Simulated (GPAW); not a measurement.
Consider NbRu (Pm-3m).

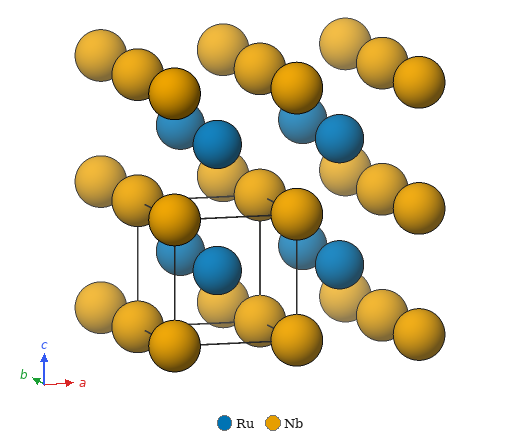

The structure (ruthenium blue, niobium orange). 2×2×2 cells are drawn. Some periodic images of atoms are drawn too.

```xyz
2
Lattice="3.1840 0.0000 0.0000 0.0000 3.1840 0.0000 0.0000 0.0000 3.1840" Properties=species:S:1:pos:R:3 pbc="T T T"
Ru    1.5920    1.5920    1.5920
Nb    0.0000    0.0000    0.0000
```

Absorber: atom 1, with 8 Nb at 2.76 Å and 6 Ru at 3.18 Å (cube and octahedron, as in bcc, site symmetry m-3m). Method: GPAW, LDA, excited-electron core hole (neutral cell), 8-atom cell with 5.5 Å between holes, 6×6×6 k points, dipole transitions, Gaussian full width 2 eV up to 4 eV, rising linearly to 3.5 eV at 25 eV.

Question: Where do the maxima of the Ru L₃ edge fall?

Main maxima up to 30 eV above the zero (height): 0.8 eV (2.86), 14.0 eV (1.04), 18.8 eV (0.73) and 24.2 eV (0.79). At an L edge the dipole rule selects empty d (and weakly s) states on the absorber, and the strong line at the onset measures the empty part of its d band. 

The Ru L₃ spectrum (energy from the lowest empty level; intensity scaled to a mean of 1 over the first 20 eV):

```
E (eV)  intensity
  -2.0       0.06
  -0.5       1.44
   1.0       2.82
   2.5       1.97
   4.0       0.88
   5.5       0.51
   7.0       0.43
   8.5       0.44
  10.0       0.76
  11.5       0.93
  13.0       1.01
  14.5       1.02
  16.0       0.80
  17.5       0.67
  19.0       0.73
  20.5       0.62
  22.0       0.64
  23.5       0.77
  25.0       0.76
  26.5       0.71
  28.0       0.69
  29.5       0.65
  31.0       0.69
```

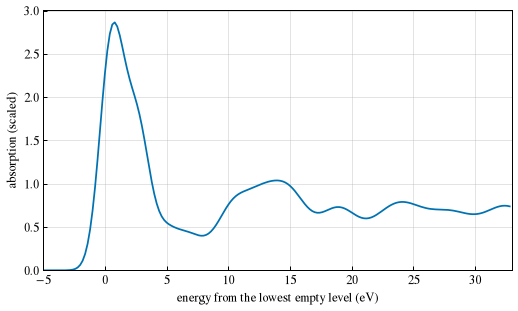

The Ru L₃ edge.

Only the L₃ part is meant: spin–orbit coupling of the core level isn't computed and the L₂ copy isn't added. The script folds with a Gaussian, whereas the core hole's own line is a Lorentzian, so the onset is too steep and the first peak too high. The holes are only 5.5 Å apart, so the shape is probably not converged with cell size; no larger cell was run here. The structure is a published determination, not relaxed.

Run times and hardware (GPAW, LDA, NbRu, cutoff 430 eV), all on 2 MPI ranks of Arm Neoverse V2, shared host:

| run | atoms | k-mesh | spectrum's k-mesh | empty bands | core hole | wall time |
| --- | --- | --- | --- | --- | --- | --- |
| SCF | 2 | 8×8×8 | – | – | – | 6.8 s |
| core-level spectrum | 8 | 6×6×6 | 6×6×6 | 120 | XCH | 4.7 min |

[Banner, clock and machine lines of the logs are left out without a mark of their own.]

[Logs are printed without paths, hosts, clocks, repeated set-up lines and the standing remarks that a program may print on its own settings, such as how far it seeks lower states.]

[Hosts, paths, dates, database ids (printed as entryN), source tags and the programs' standing remarks are cut or masked in the printed files.]

[Lists of maxima count a maximum above −3 eV only where it reaches 4 % of the highest in the window and stands out from its surroundings by 2 % of it (1.5 % where it reaches 55 %); shoulders and weaker maxima are passed over, and of the rest the first, up to two pre-edge ones and the few strongest are named.]
